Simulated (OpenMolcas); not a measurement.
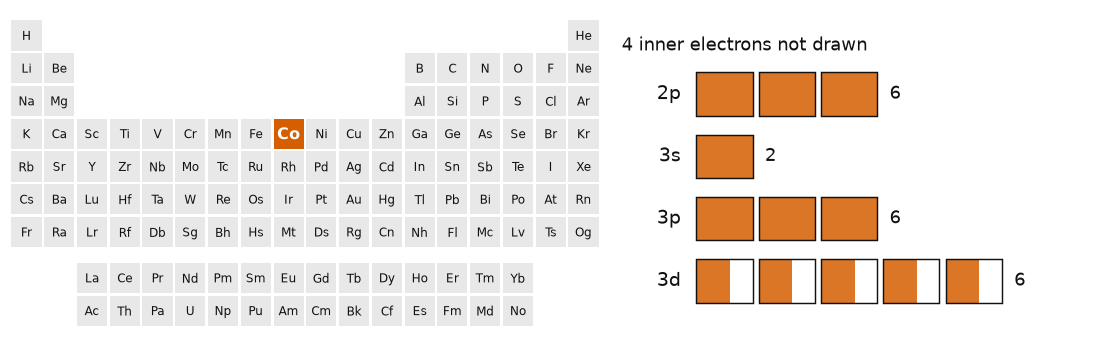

Figure 1. Left, the place of cobalt in the periodic table; right, the outer shells of the leading configuration of the lowest level: a box for each of the 2l + 1 orbitals, shaded by the share of the shell that is filled, with the electron count at the right.

**Multiconfigurational calculation, with input and output: Co³⁺**

System: Co³⁺, among 6 point charges of −2.2 e at 1.84 Å, octahedron (Oh), whose field is part of the energies.
Method: state-averaged SS-CASPT2, IPEA shift 0.25, imaginary shift 0.1 hartree, closed shells 3s 3p correlated, active space 6 electrons in the shell 3d, basis ANO-RCC-VDZP, DKH2 scalar Hamiltonian, spin-orbit coupling by RASSI with atomic mean-field integrals (OpenMolcas).

## Input file
```
&GATEWAY
Coord
1

Co 0.0 0.0 0.0
Basis=ANO-RCC-VDZP
Group=XYZ
NoMove
AngMom=0.0 0.0 0.0
AMFI
XField
3 Angstrom 0
1.840000 0.000000 0.000000 -2.200000
0.000000 1.840000 0.000000 -2.200000
0.000000 0.000000 1.840000 -2.200000
&SEWARD
&RASSCF
FileOrb=start.orb
Symmetry=1
Spin=5
nActEl=6 0 0
Inactive=3 6
Ras2=5 0
CIRoot=5 5 1
SDav=5
CIMx=300
Iter=120 100
PrWF=0.3
OrbListing=Nothing
MaxOrb=0
>>> COPY $Project.JobIph JOB001
&RASSCF
FileOrb=start.orb
Symmetry=1
Spin=3
nActEl=6 0 0
Inactive=3 6
Ras2=5 0
CIRoot=45 45 1
SDav=45
CIMx=300
Iter=120 100
PrWF=0.3
OrbListing=Nothing
MaxOrb=0
>>> COPY $Project.JobIph JOB002
&RASSCF
FileOrb=start.orb
Symmetry=1
Spin=1
nActEl=6 0 0
Inactive=3 6
Ras2=5 0
CIRoot=50 50 1
SDav=50
CIMx=300
Iter=120 100
PrWF=0.3
OrbListing=Nothing
MaxOrb=0
>>> COPY $Project.JobIph JOB003
&RASSI
NrOfJobIphs=3 5 45 50
1 2 3 4 5
1 2 3 4 5 6 7 8 9 10 11 12 13 14 15 16 17 18 19 20 21 22 23 24 25 26 27
28 29 30 31 32 33 34 35 36 37 38 39 40 41 42 43 44 45
1 2 3 4 5 6 7 8 9 10 11 12 13 14 15 16 17 18 19 20 21 22 23 24 25 26 27
28 29 30 31 32 33 34 35 36 37 38 39 40 41 42 43 44 45 46 47 48 49 50
IphNames
JOB001
JOB002
JOB003
EJob
SpinOrbit
DIPRint=1.0
SOCoupling=1000.0
Subsets=2
Property=9
'ANGMOM' 1 'ANGMOM' 2 'ANGMOM' 3 'MLTPL  1' 1 'MLTPL  1' 2 'MLTPL  1' 3
'AMFI' 1 'AMFI' 2 'AMFI' 3
SOProperty=3
'ANGMOM' 1 'ANGMOM' 2 'ANGMOM' 3
>>> COPY JOB001 $Project.JobIph
&CASPT2
Multistate=5 1 2 3 4 5
NoMult
Frozen=2 3
IPEA=0.25
Imaginary=0.1
MaxIter=60
WThr=0.0 0.3 0.05
PrWF=0.5
NoMix
>>> COPY JOB002 $Project.JobIph
&CASPT2
Multistate=45 1 2 3 4 5 6 7 8 9 10 11 12 13 14 15 16 17 18 19 20 21 22
23 24 25 26 27 28 29 30 31 32 33 34 35 36 37 38 39 40 41 42 43 44 45
NoMult
Frozen=2 3
IPEA=0.25
Imaginary=0.1
MaxIter=60
WThr=0.0 0.3 0.05
PrWF=0.5
NoMix
>>> COPY JOB003 $Project.JobIph
&CASPT2
Multistate=50 1 2 3 4 5 6 7 8 9 10 11 12 13 14 15 16 17 18 19 20 21 22
23 24 25 26 27 28 29 30 31 32 33 34 35 36 37 38 39 40 41 42 43 44 45 46
47 48 49 50
NoMult
Frozen=2 3
IPEA=0.25
Imaginary=0.1
MaxIter=60
WThr=0.0 0.3 0.05
PrWF=0.5
NoMix
```

The file start.orb holds starting orbitals from an earlier step. A driver script formed the levels outside the program, from RASSI's spin-orbit matrix and the CASPT2 energies (for multi-state variants, the effective Hamiltonian), averaged over the components of each term or state. The log and the time are those of the CASPT2 step.

Hardware: 1 thread of Arm Neoverse V1, 24 GiB of memory available, shared host.

Launched with:
```bash
OMP_NUM_THREADS=1 MOLCAS_MEM=1689 MOLCAS_PROJECT=a pymolcas a.inp > a.log  # once for each step of the input, in one work folder
```

## Log (extracts)
```
--- CASPT2 ---
Orbital specifications:
      -----------------------

      Symmetry species                           1   2
                                                ag  au
      Frozen orbitals                            2   3
      Inactive orbitals                          1   3
      Active orbitals                            5   0
      Secondary orbitals                         7  13
      Deleted orbitals                           0   0
      Number of basis functions                 15  19
Type of calculation                        SS-CASPT2
      Fock operator                              state-specific
      IPEA shift                                 0.25
      Real shift                                 0.00
      Imaginary shift                            0.10
      The input orbitals will be transformed to quasi-canonical
Reference energy:       -1401.2516437727
      E2 (Non-variational):      -0.3140203238
      Shift correction:          -0.0000905539
      E2 (Variational):          -0.3141108777
      Total energy:           -1401.5657546503
      Residual norm:              0.0000002491
      Reference weight:           0.95489
      Contributions to the CASPT2 correlation energy
      Active & Virtual Only:         -0.0967900703
      One Inactive Excited:          -0.1509512796
      Two Inactive Excited:          -0.0662789738
Reference energy:       -1401.2516437727
      E2 (Non-variational):      -0.3140203269
      Shift correction:          -0.0000905606
      E2 (Variational):          -0.3141108875
      Total energy:           -1401.5657546602
      Residual norm:              0.0000002596
      Reference weight:           0.95489
      Contributions to the CASPT2 correlation energy
      Active & Virtual Only:         -0.0967900702
      One Inactive Excited:          -0.1509512865
      Two Inactive Excited:          -0.0662789702
::    CASPT2 Root  1     Total energy:  -1401.56575465
::    CASPT2 Root  2     Total energy:  -1401.56575466
::    CASPT2 Root  3     Total energy:  -1401.56575348
::    CASPT2 Root  4     Total energy:  -1401.53325050
::    CASPT2 Root  5     Total energy:  -1401.53325193
--- CASPT2 ---
Orbital specifications:
      -----------------------

      Symmetry species                           1   2
                                                ag  au
      Frozen orbitals                            2   3
      Inactive orbitals                          1   3
      Active orbitals                            5   0
      Secondary orbitals                         7  13
      Deleted orbitals                           0   0
      Number of basis functions                 15  19
Type of calculation                        SS-CASPT2
      Fock operator                              state-specific
      IPEA shift                                 0.25
      Real shift                                 0.00
      Imaginary shift                            0.10
      The input orbitals will be transformed to quasi-canonical
Reference energy:       -1401.1471448865
      E2 (Non-variational):      -0.3195583274
      Shift correction:          -0.0000875567
      E2 (Variational):          -0.3196458841
      Total energy:           -1401.4667907706
      Residual norm:              0.0000002561
      Reference weight:           0.95487
      Contributions to the CASPT2 correlation energy
      Active & Virtual Only:         -0.0981530859
      One Inactive Excited:          -0.1555168803
      Two Inactive Excited:          -0.0658883612
Reference energy:       -1401.1471448865
      E2 (Non-variational):      -0.3196761852
      Shift correction:          -0.0000877936
      E2 (Variational):          -0.3197639788
      Total energy:           -1401.4669088652
      Residual norm:              0.0000002897
      Reference weight:           0.95482
      Contributions to the CASPT2 correlation energy
      Active & Virtual Only:         -0.0982116962
      One Inactive Excited:          -0.1555524763
      Two Inactive Excited:          -0.0659120127
::    CASPT2 Root  1     Total energy:  -1401.46679077
::    CASPT2 Root  2     Total energy:  -1401.46690887
::    CASPT2 Root  3     Total energy:  -1401.46691446
::    CASPT2 Root  4     Total energy:  -1401.45827055
::    CASPT2 Root  5     Total energy:  -1401.45718909
::    CASPT2 Root  6     Total energy:  -1401.45741722
::    CASPT2 Root  7     Total energy:  -1401.44907916
::    CASPT2 Root  8     Total energy:  -1401.44907245
::    CASPT2 Root  9     Total energy:  -1401.44889955
::    CASPT2 Root 10     Total energy:  -1401.43793538
::    CASPT2 Root 11     Total energy:  -1401.43808270
::    CASPT2 Root 12     Total energy:  -1401.44156857
::    CASPT2 Root 13     Total energy:  -1401.44220365
::    CASPT2 Root 14     Total energy:  -1401.44184489
::    CASPT2 Root 15     Total energy:  -1401.43706156
::    CASPT2 Root 16     Total energy:  -1401.43708899
::    CASPT2 Root 17     Total energy:  -1401.43706369
::    CASPT2 Root 18     Total energy:  -1401.42712531
::    CASPT2 Root 19     Total energy:  -1401.42442422
::    CASPT2 Root 20     Total energy:  -1401.42444273
::    CASPT2 Root 21     Total energy:  -1401.42444140
::    CASPT2 Root 22     Total energy:  -1401.41809406
::    CASPT2 Root 23     Total energy:  -1401.41810858
::    CASPT2 Root 24     Total energy:  -1401.41817754
::    CASPT2 Root 25     Total energy:  -1401.41072518
::    CASPT2 Root 26     Total energy:  -1401.41054091
::    CASPT2 Root 27     Total energy:  -1401.40038312
::    CASPT2 Root 28     Total energy:  -1401.38935255
::    CASPT2 Root 29     Total energy:  -1401.38934745
::    CASPT2 Root 30     Total energy:  -1401.38935235
--- CASPT2 ---
Orbital specifications:
      -----------------------

      Symmetry species                           1   2
                                                ag  au
      Frozen orbitals                            2   3
      Inactive orbitals                          1   3
      Active orbitals                            5   0
      Secondary orbitals                         7  13
      Deleted orbitals                           0   0
      Number of basis functions                 15  19
Type of calculation                        SS-CASPT2
      Fock operator                              state-specific
      IPEA shift                                 0.25
      Real shift                                 0.00
      Imaginary shift                            0.10
      The input orbitals will be transformed to quasi-canonical
Reference energy:       -1401.1088097833
      E2 (Non-variational):      -0.3175343819
      Shift correction:          -0.0000814399
      E2 (Variational):          -0.3176158218
      Total energy:           -1401.4264256051
      Residual norm:              0.0000003572
      Reference weight:           0.95631
      Contributions to the CASPT2 correlation energy
      Active & Virtual Only:         -0.0983243678
      One Inactive Excited:          -0.1531467891
      Two Inactive Excited:          -0.0660632251
Reference energy:       -1401.0932112302
      E2 (Non-variational):      -0.3187176975
      Shift correction:          -0.0000849223
      E2 (Variational):          -0.3188026198
      Total energy:           -1401.4120138500
      Residual norm:              0.0000003761
      Reference weight:           0.95537
      Contributions to the CASPT2 correlation energy
      Active & Virtual Only:         -0.0969823762
      One Inactive Excited:          -0.1589855424
      Two Inactive Excited:          -0.0627497789
::    CASPT2 Root  1     Total energy:  -1401.42642561
::    CASPT2 Root  2     Total energy:  -1401.41201385
::    CASPT2 Root  3     Total energy:  -1401.41201437
::    CASPT2 Root  4     Total energy:  -1401.41193112
::    CASPT2 Root  5     Total energy:  -1401.39863609
::    CASPT2 Root  6     Total energy:  -1401.39881385
::    CASPT2 Root  7     Total energy:  -1401.39864235
::    CASPT2 Root  8     Total energy:  -1401.39069026
::    CASPT2 Root  9     Total energy:  -1401.39064549
::    CASPT2 Root 10     Total energy:  -1401.39033104
::    CASPT2 Root 11     Total energy:  -1401.37738926
::    CASPT2 Root 12     Total energy:  -1401.37871201
::    CASPT2 Root 13     Total energy:  -1401.37870162
::    CASPT2 Root 14     Total energy:  -1401.37870007
::    CASPT2 Root 15     Total energy:  -1401.38177567
::    CASPT2 Root 16     Total energy:  -1401.38180324
::    CASPT2 Root 17     Total energy:  -1401.38180248
::    CASPT2 Root 18     Total energy:  -1401.36376409
::    CASPT2 Root 19     Total energy:  -1401.36378180
::    CASPT2 Root 20     Total energy:  -1401.35992939
::    CASPT2 Root 21     Total energy:  -1401.36000244
::    CASPT2 Root 22     Total energy:  -1401.36004092
::    CASPT2 Root 23     Total energy:  -1401.36614857
::    CASPT2 Root 24     Total energy:  -1401.36614880
::    CASPT2 Root 25     Total energy:  -1401.36614497
::    CASPT2 Root 26     Total energy:  -1401.34799534
::    CASPT2 Root 27     Total energy:  -1401.33772534
::    CASPT2 Root 28     Total energy:  -1401.33773585
::    CASPT2 Root 29     Total energy:  -1401.32058089
::    CASPT2 Root 30     Total energy:  -1401.31205491
```

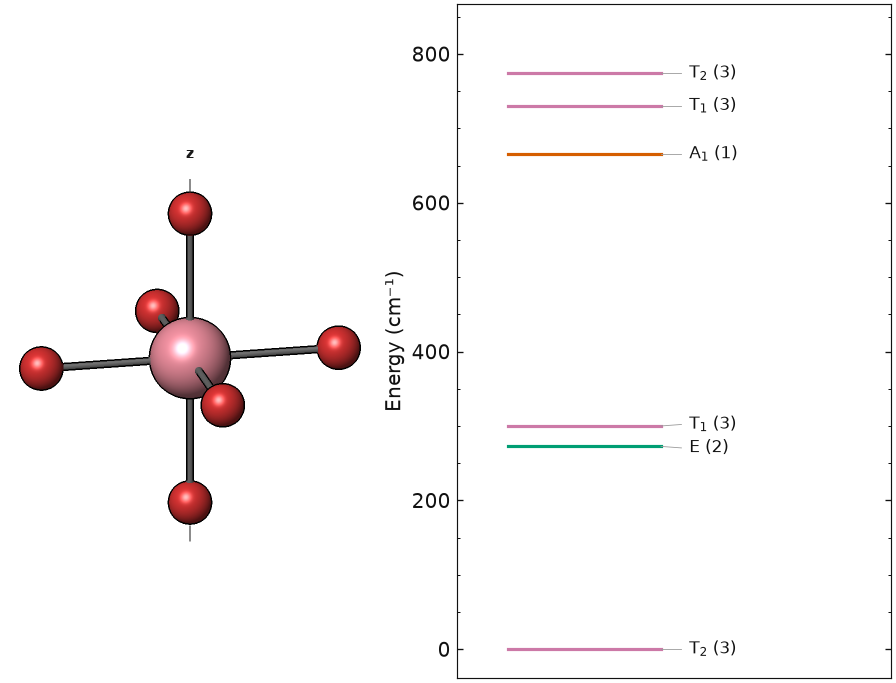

Figure 2. Co³⁺ (3d⁶) among 6 point charges of −2.2 e at 1.84 Å, arranged as: octahedron (Oh), with its levels. Labels give the representation in O, Td, D4 or D3 as the site allows (double group for half-integer spin) where it could be assigned and, in brackets, the degeneracy; spin-free states, where drawn, share the zero of the spin-orbit levels. The ground level is T₂, 3-fold degenerate, 100 % from states of spin multiplicity 5. The next level lies at 273 cm⁻¹ (E).

## Key numbers

| quantity | value |
| --- | --- |
| outcome | converged; degenerate states are split by up to 237 cm⁻¹ |
| energy of the lowest spin-free term | −1401.56575 hartree |
| energy of the lowest spin-orbit level | −1401.56811 hartree |
| CASPT2 correlation energy | −0.3141 hartree |
| largest spread among components of a term | 237.4 cm⁻¹ |
| lowest reference weight | 0.943 |
| wall time | 6.2 s |
| peak memory | 0.35 GiB |

## Remarks

The components of ³T2, which symmetry makes degenerate, are split by 237 cm⁻¹ in CASPT2, and those of 4 more by over 50 cm⁻¹. This is an artefact; the levels of such states rest on averages and are uncertain by about as much. To bear in mind: point charges lack covalency, field too small at true ligand charges; small active space favours high spin, ground spin may be wrong.
